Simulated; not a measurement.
# Angle-resolved view of the (111) face of CsCl-type YCu (slab Y6Cu5), part 3 of 4

Aim: the bands that angle-resolved photoemission would see on the (111) face of CsCl-type YCu (slab Y6Cu5), and the vacuum level.

DFT, LDA, plane-wave PAW, default files, scalar-relativistic.

So far, work function, upper face (eV): step 3 (relaxing the atoms) 2.76; step 4 (layer-resolved bands, DOS and potential) 2.75.

## Step 5: Core levels by total-energy differences

XPS shifts tell sites apart. Each chosen atom gets a core hole in a self-consistent pass of its own.

input.yaml

```yaml
crystal:
  lattice:
    - [4.8905136848, 0.0, 0.0]
    - [2.4452568424, 4.2353090886, 0.0]
    - [0.0, 0.0, 25.9827192565]
  atoms:
    - { symbol: Y_h, position: [1.0, 0.0, 0.6825896934] }
    - { symbol: Cu_h, position: [0.3333333333, 0.3333333333, 0.6459232457] }
    - { symbol: Y_h, position: [0.6666666667, 0.6666666667, 0.6099737104] }
    - { symbol: Cu, position: [1.0, 0.0, 0.57684122] }
    - { symbol: Y_h, position: [0.3333333333, 0.3333333333, 0.53842061] }
    - { symbol: Cu_h, position: [0.6666666667, 0.6666666667, 0.5] }
    - { symbol: "Y", position: [1.0, 0.0, 0.46157939] }
    - { symbol: Cu, position: [0.3333333333, 0.3333333333, 0.4228757809] }
    - { symbol: "Y", position: [0.6666666667, 0.6666666667, 0.3899212809] }
    - { symbol: Cu, position: [1.0, 0.0, 0.3540342003] }
    - { symbol: "Y", position: [0.3333333333, 0.3333333333, 0.317179666] }
kpoints:
  mp_grid: { grid: [12, 12, 1] }
scf:
  occupations: { method: fermi_dirac, width: 0.05 }
  n_extra_bands: 10
hamiltonian:
  xc: lda
  pseudopotentials: { kind: paw }
output:
  forces: true
  write_potential: true
  volumetric_format: []
  core_levels:
    shells: { Cu_h: "2p", Y_h: "3d" }
    counted_from: fermi_level
    add_spin: always
```

Run with:

```console
$ dft run input.yaml --threads 4 --pin off --max-ram 14336MiB --backend cpu --events-out ev --progress --plain --runs-dir out
```

Numbers of over 12 decimals in the logs are rounded to 6 here.

The log of the run:

```text
[...]
Crystal: 11 atoms, lattice volume = 538.176 Å³
Basis set: ecut = 420 eV, 10545 PW (Γ)
Bands: 91, of which v1, the nominal top of the filled ones, is band 81 counted from 1 (80 counted from 0)
Symmetry: 6 space group operations
[...]
k-points: 19 of 144 (time reversal used)
[...]
SCF iter   1: F=—  HF=-55251.048171 eV  |F-HF|=—  |Δ(HF+E_count)|=         —  Δρ=7.43e-3  dr2=5.40e-1  ethr=1.77e-3  ⟨swp⟩=7.3  Hψ=6765  notcnv=0
[...]
SCF iter  11: F=-55250.991202 eV  HF=-55250.991202 eV  |F-HF|=4.84e-8  |Δ(HF+E_count)|=   3.01e-8  Δρ=3.73e-6  dr2=5.28e-8  ethr=6.21e-11  ⟨swp⟩=11.0  Hψ=12179  notcnv=0
SCF 1 converged in 11 iterations: F = -55250.991202 eV  dr2 = 5.28e-8
[...]
── core hole 1/5: 3d of Y_h 0 ──
── 3d of Y_h 0: 155.823 eV over the cell without the hole, in 24 iterations ──
── core hole 2/5: 2p of Cu_h 1 ──
── 2p of Cu_h 1: 936.099 eV over the cell without the hole, in 25 iterations ──
── core hole 3/5: 3d of Y_h 2 ──
── 3d of Y_h 2: 154.957 eV over the cell without the hole, in 24 iterations ──
── core hole 4/5: 3d of Y_h 4 ──
── 3d of Y_h 4: 155.056 eV over the cell without the hole, in 29 iterations ──
── core hole 5/5: 2p of Cu_h 5 ──
── 2p of Cu_h 5: 936.097 eV over the cell without the hole, in 19 iterations ──
SCF converged after 11 iterations
Free energy (F): -55250.991202 eV
[...]
Internal energy: -55250.926754 eV  (E = F + TS)
E sigma→0 (E₀):  -55250.958978 eV
Entropy (-TS):   -0.064447 eV (-5.859 meV/atom)
Fermi energy:    3.778750 eV
[...]
--- Forces (eV/Å), atoms counted from 1 ---
  atom   1  Y_h      0.00000000    -0.00000000    -0.00112069
  atom   2  Cu_h     0.00000000    -0.00000000     0.04875545
  atom   3  Y_h     -0.00000000    -0.00000000    -0.05006753
  atom   4  Cu      -0.00000000     0.00000000    -0.01779314
  atom   5  Y_h      0.00000000    -0.00000000    -0.18963478
  atom   6  Cu_h    -0.00000000     0.00000000    -0.00228211
  atom   7  Y        0.00000000     0.00000000     0.17682953
  atom   8  Cu       0.00000000    -0.00000000     0.02405978
  atom   9  Y        0.00000000     0.00000000     0.05215583
  atom  10  Cu      -0.00000000     0.00000000    -0.04845312
  atom  11  Y       -0.00000000     0.00000000     0.00748018
  max |Σ_I F_I| component: 7.06e-5 eV/Å
--- Band table (eV; the first three rows and the last of 19) ---
  k-point 0: bands = [... 77 lower, 2.8459, 2.8459, 3.8509, 3.8509, 3.9683, 4.0471, 4.1733, 4.1733, ... 6 higher]
  k-point 1: bands = [... 77 lower, 2.7802, 2.9044, 3.6457, 3.8859, 4.0630, 4.0757, 4.1684, 4.1710, ... 6 higher]
  k-point 2: bands = [... 77 lower, 2.7150, 3.0739, 3.3201, 3.8341, 3.9793, 4.0545, 4.1688, 4.1898, ... 6 higher]
  k-point 18: bands = [... 77 lower, 2.7470, 3.3380, 3.3395, 4.0192, 4.1084, 4.2079, 4.2085, 4.6491, ... 6 higher]
--- Core levels from the Fermi level (as output.core_levels.counted_from types it; a hole's nearest image at 4.9 Å) ---
  the holes have spin, as output.core_levels.add_spin types it
  atom         alike  shell      binding/eV   shift/eV difference/eV images/eV   SCF
  Y_h 0            1     3d         155.823     +0.000       155.823         –    24
  Cu_h 1           1     2p         936.099     +0.000       936.099         –    25
  Y_h 2            1     3d         154.957     -0.866       154.957         –    24
  Y_h 4            1     3d         155.056     -0.767       155.056         –    29
  Cu_h 5           1     2p         936.097     -0.002       936.097         –    19
  the dataset of Y_h with a 3d hole: scattering error 0.003 eV; free atom: scalar-relativistic, large and small components
  the two lines of Y_h's 3d: 3d3/2 +1.226 eV and 3d5/2 -0.817 eV off its levels, 2 : 3 in strength
  the dataset of Cu_h with a 2p hole: scattering error 0.002 eV; free atom: scalar-relativistic, large and small components
  the two lines of Cu_h's 2p: 2p1/2 +13.371 eV and 2p3/2 -6.686 eV off its levels, 1 : 2 in strength
```

It took 11 min on 4 threads of Arm Neoverse V2, shared host; peak memory 2.3 GiB.

Levels are total-energy differences with one electron taken from the core. The electron goes to the Fermi level, so the difference is a binding energy from E_F. The hole's nearest image is 4.9 Å away.

```
atom   region  shell  level (eV)  shift (eV)     j lines (eV)  doubts
  Y1  layer 1     3d      155.82       +0.77  157.05 / 155.01       -
 Cu2  layer 2     2p      936.10       +0.00  949.47 / 929.41       -
  Y3  layer 3     3d      154.96       -0.10  156.18 / 154.14       -
  Y5   middle     3d      155.06       +0.00  156.28 / 154.24       -
 Cu6   middle     2p      936.10       +0.00  949.47 / 929.41       -
```

Levels of p, d and f shells are means over their two j lines, weighted by degeneracy; the splitting comes from the atom's own solve. Shifts count from the last listed atom of each element.

The intensity has structure finer than the step of the table below, so its rows give means over 0.25 eV, whole bins alone (the curve runs from 153 to 159 eV). Peaks (eV: height): 154.198: 100, 155.014: 53.9, 156.225: 66.7, 157.041: 35.9.

The Y 3d lines of the listed atoms alone (other atoms of the cell aren't counted), as Gaussians 0.3 eV wide, no depth weighting. The intensity by Y 3d level; means over each step:

```
Y 3d level (eV)  intensity (%)
         153.50        0.00206
         153.75           1.47
         154.00           42.7
         154.25           81.6
         154.50           12.3
         154.75           10.6
         155.00           46.2
         155.25           12.0
         155.50          0.139
         155.75          0.402
         156.00           19.5
         156.25           58.2
         156.50           13.7
         156.75           4.17
         157.00           29.2
         157.25           12.5
         157.50          0.257
         157.75         1.7e-4
```

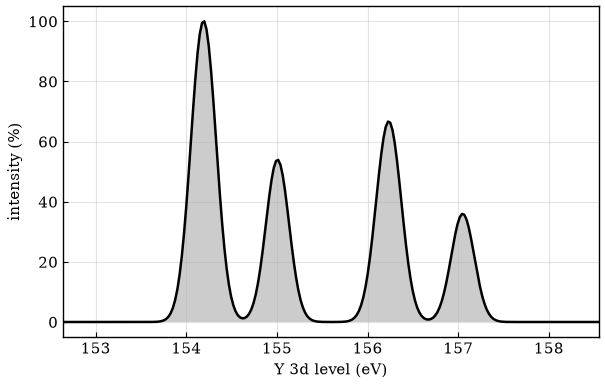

Intensity against Y 3d level.

The Cu 2p3/2 lines of the listed atoms alone (other atoms of the cell aren't counted), as Gaussians 0.8 eV wide, no depth weighting. Table of intensity by Cu 2p3/2 level; read off at these points:

```
Cu 2p3/2 level (eV)  intensity (%)
              928.0         0.0177
              928.2          0.172
              928.4           1.18
              928.6           5.74
              928.8           19.7
              929.0           47.9
              929.2           82.3
              929.4           99.9
              929.6           85.9
              929.8           52.2
              930.0           22.4
              930.2           6.81
              930.4           1.46
              930.6          0.222
              930.8         0.0239
```

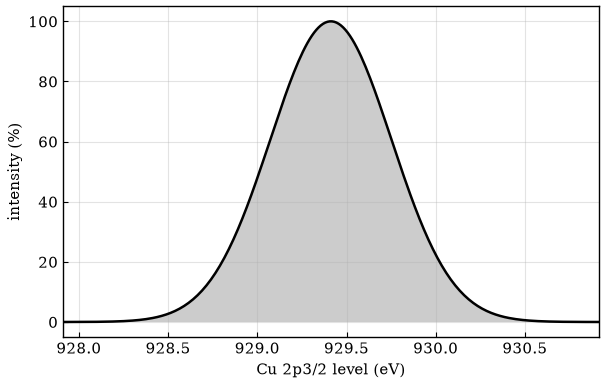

Intensity against Cu 2p3/2 level.

## Step 6: A slab without images along the normal

Cutting the Coulomb interaction along the normal removes the images by another route.

input.yaml

```yaml
crystal:
  lattice:
    - [4.8905136848, 0.0, 0.0]
    - [2.4452568424, 4.2353090886, 0.0]
    - [0.0, 0.0, 25.9827192565]
  atoms:
    - { symbol: "Y", position: [1.0, 0.0, 0.6825896934] }
    - { symbol: Cu, position: [0.3333333333, 0.3333333333, 0.6459232457] }
    - { symbol: "Y", position: [0.6666666667, 0.6666666667, 0.6099737104] }
    - { symbol: Cu, position: [1.0, 0.0, 0.57684122] }
    - { symbol: "Y", position: [0.3333333333, 0.3333333333, 0.53842061] }
    - { symbol: Cu, position: [0.6666666667, 0.6666666667, 0.5] }
    - { symbol: "Y", position: [1.0, 0.0, 0.46157939] }
    - { symbol: Cu, position: [0.3333333333, 0.3333333333, 0.4228757809] }
    - { symbol: "Y", position: [0.6666666667, 0.6666666667, 0.3899212809] }
    - { symbol: Cu, position: [1.0, 0.0, 0.3540342003] }
    - { symbol: "Y", position: [0.3333333333, 0.3333333333, 0.317179666] }
  periodic: [true, true, false]
kpoints:
  mp_grid: { grid: [12, 12, 1] }
scf:
  occupations: { method: fermi_dirac, width: 0.05 }
  n_extra_bands: 15
hamiltonian:
  xc: lda
  pseudopotentials: { kind: paw }
output:
  forces: true
  write_potential: true
  volumetric_format: []
  dos:
    projected: true
    de: 0.05
    e_range: [-30, 12]
    method: { smearing: { sigma: 0.15, scheme: gaussian } }
```

The log of the run:

```text
Warning: crystal.periodic: the lattice vector that does not repeat stood 0.000° off the slab's normal, 25.983 Å along it as the deck builds it. The run solves the slab on a vector along the normal, 42.789 Å long, with every atom where it was (on the deck's vector they left 16.49 Å outside them, and the widest stretch free of ions among them is 1.01 Å). A fractional position that the run reports is one of the run's ce [...]
crystal.periodic: the lattice vector that does not repeat stood 0.000° off the slab's normal, 25.983 Å along it as the deck builds it. The run solves the slab on a vector along the normal, 42.789 Å long, with every atom where it was (on the deck's vector they left 16.49 Å outside them, and the widest stretch free of ions among them is 1.01 Å). A fractional position that the run reports is one of the run's cell, which [...]
[...]
Crystal: 11 atoms, lattice volume = 886.275 Å³
Basis set: ecut = 420 eV, 17321 PW (Γ)
Bands: 96, of which v1, the nominal top of the filled ones, is band 81 counted from 1 (80 counted from 0)
Symmetry: 6 space group operations
[...]
k-points: 19 of 144 (time reversal used)
[...]
SCF iter   1: F=—  HF=-55251.038231 eV  |F-HF|=—  |Δ(HF+E_count)|=         —  Δρ=5.80e-3  dr2=5.67e-1  ethr=1.77e-3  ⟨swp⟩=11.4  Hψ=9535  notcnv=0  defer=7
[...]
SCF iter  11: F=-55250.991236 eV  HF=-55250.991236 eV  |F-HF|=1.07e-7  |Δ(HF+E_count)|=   3.66e-8  Δρ=2.58e-6  dr2=6.02e-8  ethr=6.21e-11  ⟨swp⟩=22.9  Hψ=15892  notcnv=0
SCF 1 converged in 11 iterations: F = -55250.991236 eV  dr2 = 6.02e-8
[...]
SCF converged after 11 iterations
Free energy (F): -55250.991236 eV
[...]
Internal energy: -55250.926789 eV  (E = F + TS)
E sigma→0 (E₀):  -55250.959013 eV
Entropy (-TS):   -0.064447 eV (-5.859 meV/atom)
Fermi energy:    -2.752277 eV
[...]
--- Forces (eV/Å), atoms counted from 1 ---
  atom   1  Y      0.00000000     0.00000000    -0.00089078
  atom   2  Cu     0.00000000     0.00000000     0.04869762
  atom   3  Y     -0.00000000     0.00000000    -0.05017906
  atom   4  Cu     0.00000000    -0.00000000    -0.01780940
  atom   5  Y     -0.00000000     0.00000000    -0.18970560
  atom   6  Cu    -0.00000000    -0.00000000    -0.00224404
  atom   7  Y      0.00000000    -0.00000000     0.17684220
  atom   8  Cu     0.00000000     0.00000000     0.02413250
  atom   9  Y      0.00000000    -0.00000000     0.05236108
  atom  10  Cu    -0.00000000    -0.00000000    -0.04851946
  atom  11  Y      0.00000000    -0.00000000     0.00744568
  max |Σ_I F_I| component: 1.31e-4 eV/Å
--- Band table (eV; the first three rows and the last of 19) ---
  k-point 0: bands = [... 77 lower, -3.6851, -3.6851, -2.6801, -2.6801, -2.5625, -2.4843, -2.3577, -2.3577, ... 11 higher]
  k-point 1: bands = [... 77 lower, -3.7509, -3.6266, -2.8853, -2.6451, -2.4679, -2.4555, -2.3626, -2.3600, ... 11 higher]
  k-point 2: bands = [... 77 lower, -3.8160, -3.4571, -3.2109, -2.6969, -2.5517, -2.4765, -2.3622, -2.3412, ... 11 higher]
  k-point 18: bands = [... 77 lower, -3.7840, -3.1930, -3.1915, -2.5118, -2.4226, -2.3231, -2.3226, -1.8820, ... 11 higher]
  the weakly bound empty levels are not read free of the cell's end (no_gap_told)
```

It took 74 s on 4 threads; peak memory 2.5 GiB; 4.9 min of CPU time.

Numbers from this step:

```
Fermi energy                                   : -2.752 eV
share of occupied states in no projected shell : 0.0104 of the occupied states in the window
DOS at the Fermi level                         : 8.249 states/eV/cell
work function, upper face                      : 2.753 eV
work function, lower face                      : 2.751 eV
```

The DOS has structure finer than the step of the table below, so its rows give means over 2 eV, whole bins alone (the curve runs from -25.5 to 1.68 eV). Peaks (eV: height): total -23.5: 38.4, -22.4: 42.6, -3.2: 78.6, 0.5: 21.0; Cu 3d -3.2: 74.0; Y 4d -3.5: 3.62, 0.5: 17.6; Y 5s -4.1: 1.22, -3.5: 0.884, -1.2: 1.81, -0.6: 1.36; Cu 4s -4.1: 2.62, -2.5: 1.87, -1.1: 0.485.

* holds the states left over by the projection beside any projected weight of its own, shared among the starred shells. The DOS by E, zero at the Fermi level; means over each step; 7 of 8 lines; values in states/eV/cell:

```
E (eV)  total    Cu 3d    Y 4d    Y 5s   Cu 4s   Y 5p*   Cu 4p*
   -24   6.07  0.00738  0.0237  0.0118  0.0269       0   8.5e-5
   -22   11.9   0.0228  0.0825  0.0385  0.0577       0   2.8e-4
   -20      0        0       0       0       0       0        0
   -18      0        0       0       0       0       0        0
   -16      0        0       0       0       0       0        0
   -14      0        0       0       0       0       0        0
   -12      0        0       0       0       0       0        0
   -10      0        0       0       0       0       0        0
    -8      0        0       0       0       0       0        0
    -6  0.738  0.00881  0.0264   0.376   0.308  0.0177  0.00133
    -4   23.4     19.3    1.96   0.785    1.24   0.145   0.0266
    -2   8.37     4.61    2.02   0.868   0.677   0.120   0.0683
     0   11.0    0.633    8.17   0.846   0.248   0.620    0.481
```

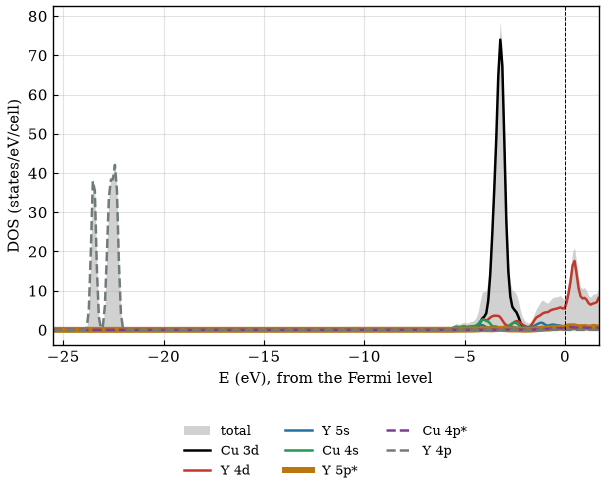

DOS against E.

Maxima picked by a test of local sharpness, so broad peaks and shoulders can be missing; peaks within 0.45 eV of a curve's cut are left out. Valence peaks, by row:

```
photon energy (eV)  binding energy (eV)  height (% of the maximum within 13 eV)  main shell  its share (%)
              21.2                 3.25                                     100       Cu 3d          76.47
              21.2                 0.45                                   45.93        Y 4d             97
               100                 3.25                                     100       Cu 3d           99.7
              1254                22.55                                   69.69        Y 4p          99.65
              1254                 3.25                                     100       Cu 3d          96.72
              1254                 0.45                                   7.023        Y 4d          68.83
              1487                22.55                                   89.21        Y 4p          99.69
              1487                 3.25                                     100       Cu 3d          96.27
              1487                 0.45                                   7.659        Y 4d          68.45
              5415                22.55                                   499.7        Y 4p          99.79
              5415                 3.25                                     100       Cu 3d          87.25
              5415                  0.5                                   18.11        Y 4d          43.69
```

The planar mean, electrostatic potential oscillates, so the rows of the table below give means over windows of 2.5 Å about each position, cut where the curve ends. Its maxima inside the range that stand out by 2 % of the span (Å: eV): 9.2: -7.50, 10.1: -7.22, 12.0: -6.65, 12.9: -6.83, 14.0: -6.67, 15.9: -7.18, 16.8: -7.53. Its minima: 8.8: -8.10, 9.7: -7.88, 10.7: -8.54, 12.6: -7.25, 13.4: -7.26, 15.3: -8.55, 16.3: -7.89, 17.2: -8.13.

From the Fermi level. The planar mean, electrostatic potential by z; means over each step:

```
z (Å)  planar mean, electrostatic potential (eV)
  0.0                                       2.75
  2.5                                       2.75
  5.0                                       2.68
  7.5                                      -2.23
 10.0                                      -7.82
 12.5                                      -7.07
 15.0                                      -7.55
 17.5                                      -5.95
 20.0                                       2.27
 22.5                                       2.75
 25.0                                       2.75
 27.5                                       2.75
 30.0                                       2.75
 32.5                                       2.75
 35.0                                       2.75
 37.5                                       2.75
 40.0                                       2.75
 42.5                                       2.75
```

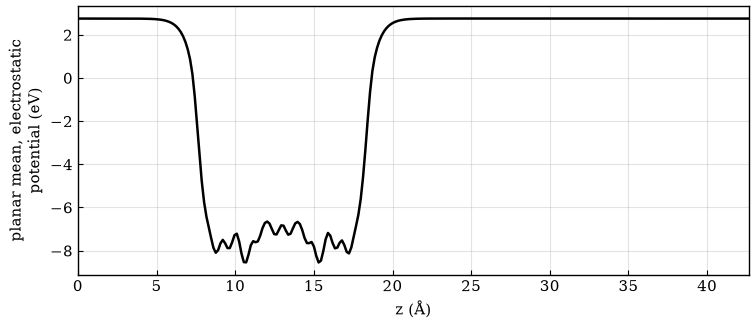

Planar mean, electrostatic potential, plotted against z.

Spectra as before, but with a recipe of its own (widths, and in some runs the light), which changes peak heights and what is resolved: Gaussian 0.45 eV, Lorentzian 0.05 eV plus 0.03 times the binding energy, linear light, analyser at 54.7°, emission 0° from the normal, Fermi edge at 77 K; some photon energies differ too.

Side by side:

```
                               quantity  this run  base run  difference
         work function, upper face (eV)    2.7533    2.7524      9.0e-4
         work function, lower face (eV)    2.7513    2.7524    -0.00110
DOS at the Fermi level (states/eV/cell)    8.2495    8.2496     -1.0e-4
```

The work function move by 0.00 eV at most against the base run, so this change doesn't matter for them.

[end of part 3 of 4]

[Logs are printed without paths, hosts, clocks, repeated set-up lines and the standing remarks that a program may print on its own settings, such as how far it seeks lower states.]

[Hosts, paths, dates, database ids (printed as entryN), source tags and the programs' standing remarks are cut or masked in the printed files.]

[Maps of the electrostatic potential energy from the program leave out the sawtooth potential of an applied field or a dipole correction, so their vacuum need not be flat; work functions include it.]
